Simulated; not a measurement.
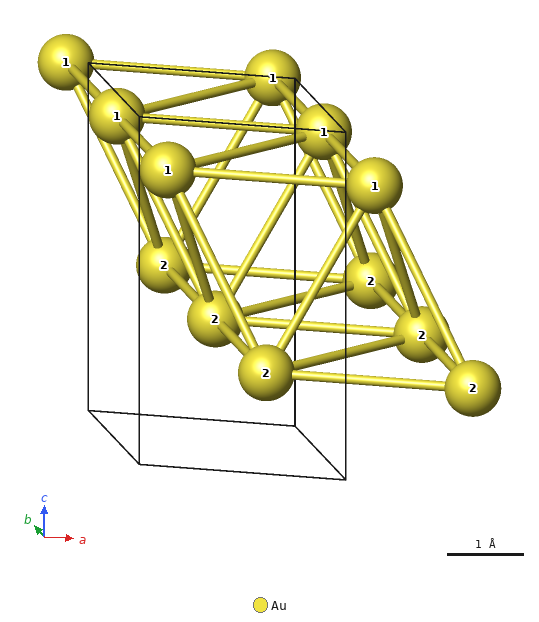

The structure (ball-and-stick view of the cell of the calculation, repeated 2 × 3 × 1, seen slightly off an axis; atoms are numbered from 1 in the order of the input). Near neighbours in the crystal (not all of them lie inside the picture): Au has 12 Au at 2.79 to 3.12 Å.

Single-point calculation, with input and output: Au

The run: single-point calculation of Au (2 atoms in the cell). Method and program: DFT PBEsol, scalar-relativistic, plane waves, PAW, no spin polarisation.

The structure derives from an entry of the Crystallography Open Database. Figures and captions count atoms from 1; the log counts them from 0 in places.

### The input
```yaml
crystal:
  lattice:
    - [2.8651904506, 0.0, 0.0]
    - [-1.4325952253, 2.4813277169, 0.0]
    - [0.0, 0.0, 4.7905767359]
  atoms:
    - { symbol: Au, position: [0.3152336213, 0.7161159994, 0.75] }
    - { symbol: Au, position: [0.6847663787, 0.2838840006, 0.25] }
basis:
  ecutwfc: 420
kpoints:
  mp_grid: { grid: [18, 18, 10] }
hamiltonian:
  xc: pbesol
scf:
  occupations: { method: gaussian, width: 0.15 }
output:
  forces: true
  stress: true
  eigenvalues: true
  write_density: true
  write_potential: true
  elf: true
  volumetric_format: npy
```

Machine: 1 thread of Arm Neoverse V2, 24 GiB of memory available, shared host.

Launch command:
```bash
dft run input.yaml --threads 1 --pin off --max-ram 2048MiB --backend cpu --events-out ev --progress --plain --runs-dir out
```

### What the program printed
```
Engine: dft, aarch64-unknown-linux-gnu
Pseudopotentials: kind: paw
Pseudopotential: Au, paw, valence charge 19, recommended cutoff 420 eV (normal), Au.paw
Functional definition: PBEsol
  exchange = pbesol_x
  correlation = pbesol_c
Crystal: 2 atoms, lattice volume = 34.058 Å³
Basis set: ecut = 420 eV, 677 PW (Γ), exchange–correlation on 40×40×72 points (8 copies of the dense FFT grid, shifted against one another)
Bands: 23, of which v1, the nominal top of the filled ones, is band 19 counted from 1 (18 counted from 0)
Symmetry: 4 space group operations
Space group: P21/m (ITA 11), of the structure as read, at distance tolerance 3.2e-5 Å
k-points: 984 of 3240
Non-local potential: Au, projectors of the file, l = 0: 3, l = 1: 2, l = 2: 2, l = 3: 1
PAW form: soft (Blöchl's): semilocal exchange-correlation on the pseudo side does not see the compensation charge
PAW frozen core: Au, regenerated for the run's functional, and the local potential with it (the file was generated under x = pbe(κ = 0.804, μ = 0.2195149727645171), c = pbe(β = 0.06672455060314922))
PAW one-centre angular grid: Au, 590 points (default); XC on 64 Gauss nodes
Initial density: superposition of atomic densities (neutral atoms: chi_scale 0, normalization atom), corrected by the library's trained network
Initial wavefunctions: pseudopotential atomic-orbital guess
Functional: x = pbesol(κ = 0.804, μ = 0.12345679012345678), c = pbesol(β = 0.046)
SCF iter   1: F=—  HF=-26014.165506 eV  |F-HF|=—  |Δ(HF+E_count)|=         —  Δρ=7.02e-3  dr2=1.56e-2  ethr=1.77e-3  ⟨swp⟩=4.3  Hψ=82890  notcnv=0
preconditioner: auto → Kerker (q_TF=auto, 2.779 Å⁻¹)  [metal: Δε(μ)=0.003 eV  Ē_g=11.013 eV  σ=0.150 eV  W_gap=0.01  n_scr=10 (ndim 8)  ℏωp=29.8 eV  f_vac=0.000  D(μ)=0.82/eV (n_scr^D=2)]
SCF iter   2: F=—  HF=-26014.162585 eV  |F-HF|=—  |Δ(HF+E_count)|=   2.92e-3  Δρ=3.04e-3  dr2=2.64e-3  ethr=4.09e-5  ⟨swp⟩=2.0  Hψ=41278  notcnv=0
SCF iter   3: F=—  HF=-26014.161855 eV  |F-HF|=—  |Δ(HF+E_count)|=   7.29e-4  Δρ=6.80e-4  dr2=7.83e-5  ethr=6.96e-6  ⟨swp⟩=2.0  Hψ=30896  notcnv=0
SCF iter   4: F=—  HF=-26014.161871 eV  |F-HF|=—  |Δ(HF+E_count)|=   1.53e-5  Δρ=1.16e-4  dr2=2.35e-6  ethr=2.06e-7  ⟨swp⟩=2.3  Hψ=37128  notcnv=0
SCF iter   5: F=—  HF=-26014.161871 eV  |F-HF|=—  |Δ(HF+E_count)|=   4.35e-7  Δρ=2.48e-5  dr2=2.30e-7  ethr=6.18e-9  ⟨swp⟩=2.8  Hψ=44254  notcnv=0
SCF iter   6: F=-26014.161871 eV  HF=-26014.161871 eV  |F-HF|=7.24e-10  |Δ(HF+E_count)|=   2.37e-8  Δρ=4.50e-6  dr2=6.06e-9  ethr=2.63e-10  ⟨swp⟩=7.7  Hψ=129399  notcnv=0
SCF 1 converged in 6 iterations: F = -26014.161871 eV  dr2 = 6.06e-9
  greatest PAW one-centre occupation: 1.001 electrons in one spin orbital (limit 2), on the Au atom at site 1 (counted from 0), in its partial waves of l = 0
```

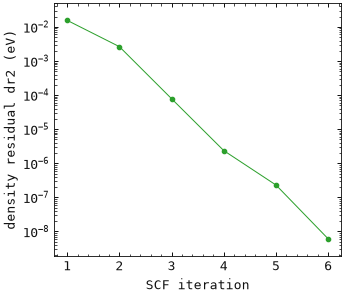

Convergence of the self-consistent field: density residual dr2 against the SCF iteration. The residual falls at every step.

```
SCF converged after 6 iterations
Free energy (F): -26014.161871 eV
Harris-Foulkes:  -26014.161871 eV  (|F-HF|=7.24e-10)
Internal energy: -26014.152699 eV  (E = F + TS)
E sigma→0 (E₀):  -26014.157285 eV
Entropy (-TS):   -0.009172 eV (-4.586 meV/atom)
Fermi energy:    20.437507 eV
--- Per-component energies (eV) ---
  E_band       = -420.660030
  E_kinetic    = 1209.552833
  E_local      = -3417.703949  (includes V_loc(G=0)·N_el)
  E_nonlocal   = 155.125792
  E_hartree    = 1454.456326
  E_xc         = -453.344394
  E_vxc        = -549.457592  (∫ρ·V_xc dr)
  E_paw        = -19131.371165  (= ΣΔE_a)
  E_vpaw       = -727.091922  (= ΣTr[D̂ρ^β])
  E_aug_tail   = 0.002833  (compensation charges beyond the density's cutoff)
  E_ewald      = -5831.489932
  E_core_change = 0.618958  (= ΣΔE_core)
  E_smearing   = -0.009172  (= −TS)
  E_closure    = 0.000000  (closes the sum)
  Σ components = -26014.161871   (vs F -26014.161871, Δ=0.00e0)
--- Forces (eV/Å), atoms counted from 1 ---
  atom   1  Au    -0.01473108    -0.16624897     0.00000000
  atom   2  Au     0.01473108     0.16624897     0.00000000
  max |Σ_I F_I| component: 0.00e0 eV/Å
--- Stress (GPa, compression-positive) ---
       -0.730284       0.926989       0.000000
        0.926989       0.887687       0.000000
        0.000000       0.000000       2.417709
  P = ⅓ Tr σ = 0.8584 GPa (8.584 kbar)
--- Band table (eV; the first three rows and the last of 984) ---
  k-point 0: bands = ["-85.0412", "-85.0292", "-36.5599", "-36.3905", "-36.3397", "-36.3357", "-36.3337", "-36.3327", "10.5261", "13.0480", "15.2738", "15.7893", "16.0440", "16.2370", "16.3816", "16.3936", "17.5450", "17.6615", "18.7498", "19.2684", "23.2984", "34.7700", "36.1257"]
  k-point 1: bands = ["-85.0409", "-85.0295", "-36.5545", "-36.3895", "-36.3408", "-36.3404", "-36.3337", "-36.3334", "10.6108", "13.0435", "15.2685", "15.7810", "16.0197", "16.2053", "16.3566", "16.4642", "17.5695", "17.6837", "18.6936", "18.7445", "23.9844", "34.7044", "36.1489"]
  k-point 2: bands = ["-85.0400", "-85.0303", "-36.5388", "-36.3870", "-36.3552", "-36.3443", "-36.3337", "-36.3336", "10.8591", "13.0150", "15.2582", "15.7762", "15.9617", "16.1214", "16.2877", "16.6462", "17.5316", "17.7394", "17.8404", "18.5313", "25.4840", "34.5144", "36.0193"]
  k-point 983: bands = ["-85.0263", "-85.0263", "-36.5299", "-36.5299", "-36.4214", "-36.4214", "-36.4029", "-36.4029", "13.6327", "13.6327", "14.6474", "14.6474", "16.8584", "16.8584", "17.3186", "17.3186", "18.7144", "18.7144", "21.6275", "21.6275", "23.8411", "23.8411", "33.9402"]
```

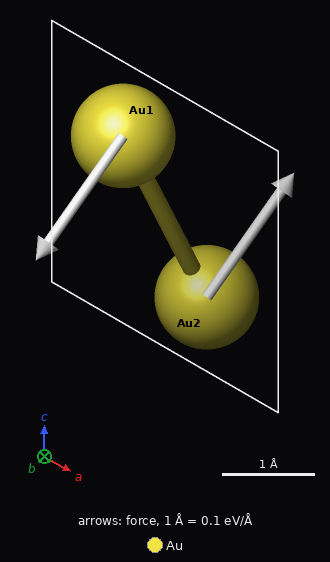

Forces on the atoms as white arrows (ball-and-stick view of the cell of the calculation, set on other vectors, along the b axis; atoms are numbered from 1 in the order of the input). The largest act on Au1, Au2 (0.17 eV/Å). The geometry is not a stationary point of this energy.

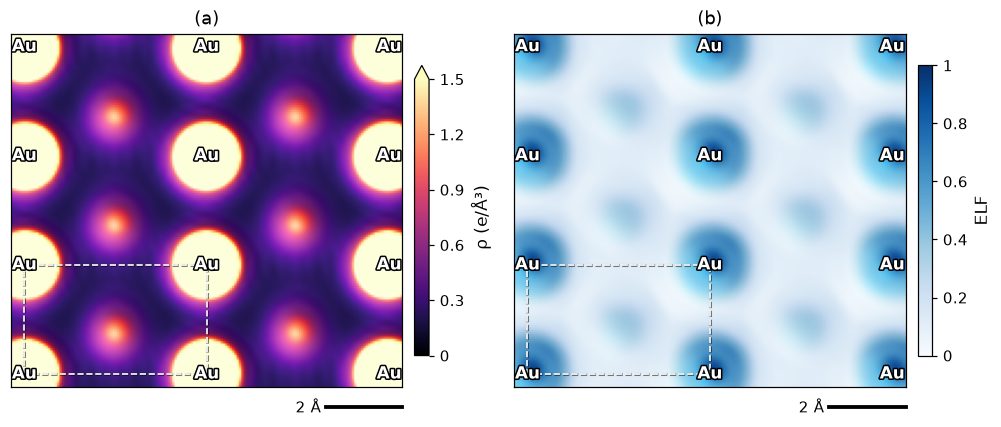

(a) valence charge density (pseudo); (b) ELF on the (100) plane of the conventional cell. The section cuts through Au sites. Au–Au (2.87 Å): ρ is about 0.29 e/Å³ halfway; the ELF is about 0.20 at the midpoint (no localised pair between them). Away from the nuclei the density in this plane falls to 0.16 e/Å³ at its lowest. The strong features right at Au lie inside the PAW spheres (semicore, d or f shells) and say nothing about bonding. In a PAW calculation such maps are meaningful between the atoms, not at the nuclei.

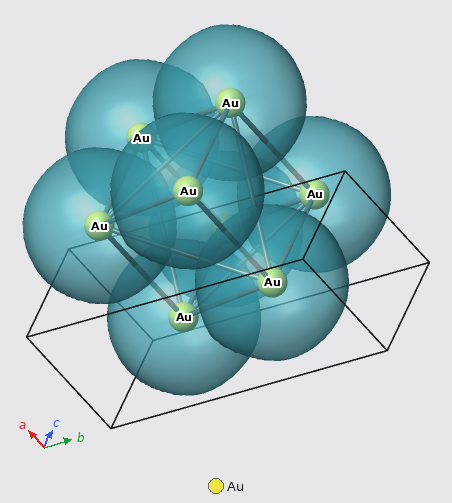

Isosurface of the valence electron density at 0.4 e/Å³ (cyan), seen at an oblique angle. Sticks mark near contacts. The outline is the cell set on symmetry axes. At this value the density breaks into separate islands; it holds about 85 % of the electrons treated as valence (semicore included). It is pinched off along the Au–Au (2.79 Å), Au–Au (2.87 Å) and Au–Au (3.12 Å) contacts. On the grid the lowest density along these lines, outside the cores, is 0.34 e/Å³ (Au–Au, 2.79 Å), 0.3 e/Å³ (Au–Au, 2.87 Å) and 0.2 e/Å³ (Au–Au, 3.12 Å).

### Key numbers

- outcome: converged
- space group (tolerance 0.01 Å): P2₁/m (11)
- electrons treated: 38
- free energy: −26014.1619 eV
- Fermi energy: 20.438 eV
- gap on the k-point mesh: none (metallic)
- pressure: 0.86 GPa
- largest force (length of the vector): 0.167 eV/Å
- wall time: 35 s
- peak memory: 0.75 GiB

### Notes

Spin–orbit coupling is left out, which matters for Au.
